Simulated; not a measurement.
# How the lattice of CdF₂ takes up heat

CdF₂ in the cubic space group Fm3̄m, with a = 5.297 Å. The phonons behind the curve were computed with LDA by linear response on a 3 × 3 × 3 mesh of wavevectors (a plane-wave cutoff of 420 eV and 9 × 9 × 9 k-points), at the computed lattice constants.

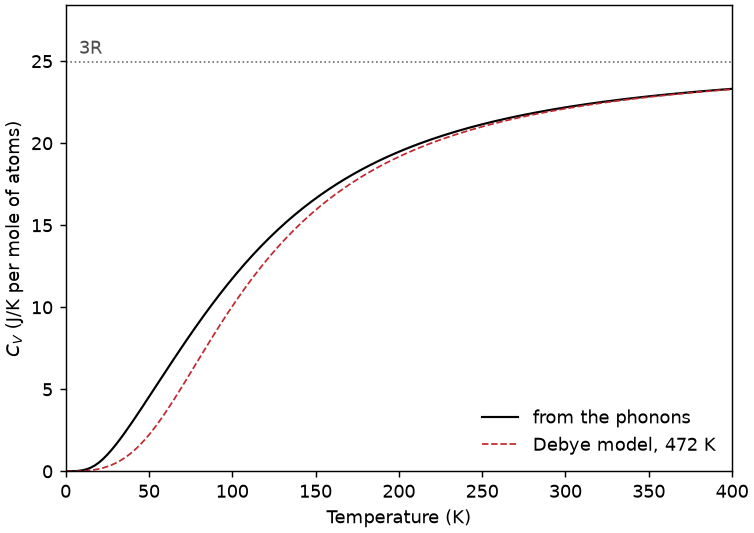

At 300 K the heat capacity is 22.2 J/K per mole of atoms, 89 % of the classical 3R = 24.9. Half of 3R is reached at 106 K and 90 % at 317 K. The highest phonon frequency is 411 cm⁻¹, which corresponds to 591 K: far below that temperature the stiffest modes are hardly excited. The dashed line is a Debye model with 472 K, taken from the second moment of the spectrum. It departs most near 62 K, where it is 2.5 J/K lower than the sum over the computed modes. All of this is harmonic, at constant volume.

Cost of the run (DFPT phonons, LDA, CdF2, 3 atoms, k-mesh 9×9×9, cutoff 420 eV, q-mesh 3×3×3): 50 s of wall time on 2 threads of AMD EPYC 9R45 (Zen 5), shared host.
